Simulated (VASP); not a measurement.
# Zone-centre vibrations of GaSb

GaSb, cubic, space group F4̄3m (No. 216); a = 6.112 Å. The modes were computed with PBEsol in VASP (10 × 10 × 10 k-points), at the computed lattice constants. Each line is drawn with a width of 10 cm⁻¹, chosen for the plot; the lines are those of transverse modes, and the longitudinal ones of polar modes lie higher.

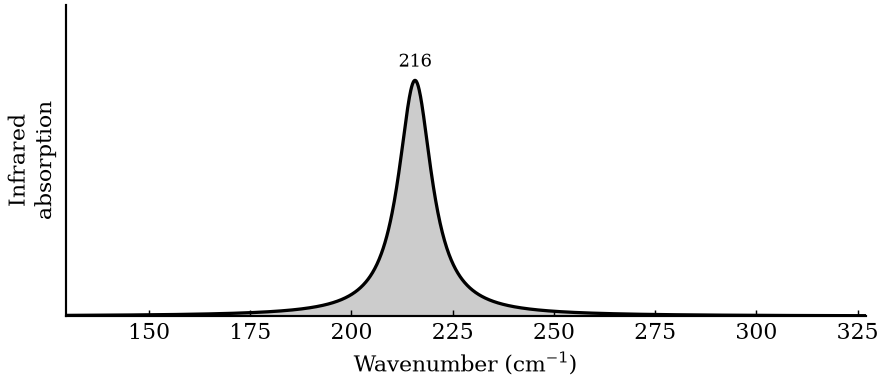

With two atoms in the primitive cell there are 3 optical modes. The two transverse ones lie at 215.7 cm⁻¹; the longitudinal one is lifted by its electric field.

Measured cost: 70 s on 4 MPI ranks of AMD EPYC 9R45 (Zen 5), shared host (VASP, DFPT phonons and dielectric response, PBEsol, GaSb, 2 atoms, k-mesh 10×10×10, cutoff 450 eV).
